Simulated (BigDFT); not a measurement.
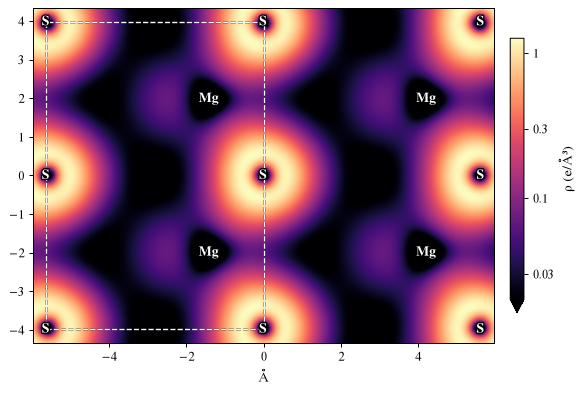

The picture shows: MgS. Valence charge density (pseudo) on the (101) plane of the conventional cell.

Space group F-43m; a structure from a database of computed crystals, not necessarily the ambient phase; computed pressure about 3 GPa in this cell.

Computed with BigDFT, Kohn-Sham DFT of a periodic cell, revPBE, UZH-GTH-PBE.

In a pseudopotential calculation such maps are meaningful between the atoms, not at the nuclei.

```
S Mg
1.0
     3.97975   -3.97975    0.00000
     3.97975    3.97975    0.00000
     0.00000    0.00000    5.62821
S Mg
4 4
Direct
  0.75000 0.25000 0.25000
  0.25000 0.75000 0.25000
  0.25000 0.25000 0.75000
  0.75000 0.75000 0.75000
  0.50000 0.00000 0.50000
  0.00000 0.50000 0.50000
  0.00000 0.00000 0.00000
  0.50000 0.50000 0.00000
```

Read the bonding off the picture.

The plane passes through S and Mg nuclei.
Mg–S (2.44 Å): the density is about 0.38 e/Å³ at the midpoint.
Between the atoms the lowest density in this plane is 0.01 e/Å³.

Run time: the revPBE single point behind this took 42 s (wall time) on one thread of AMD EPYC 9R45 (Zen 5). Launch command: `OMP_NUM_THREADS=1 bigdft`. The host was shared, so the time is rough.
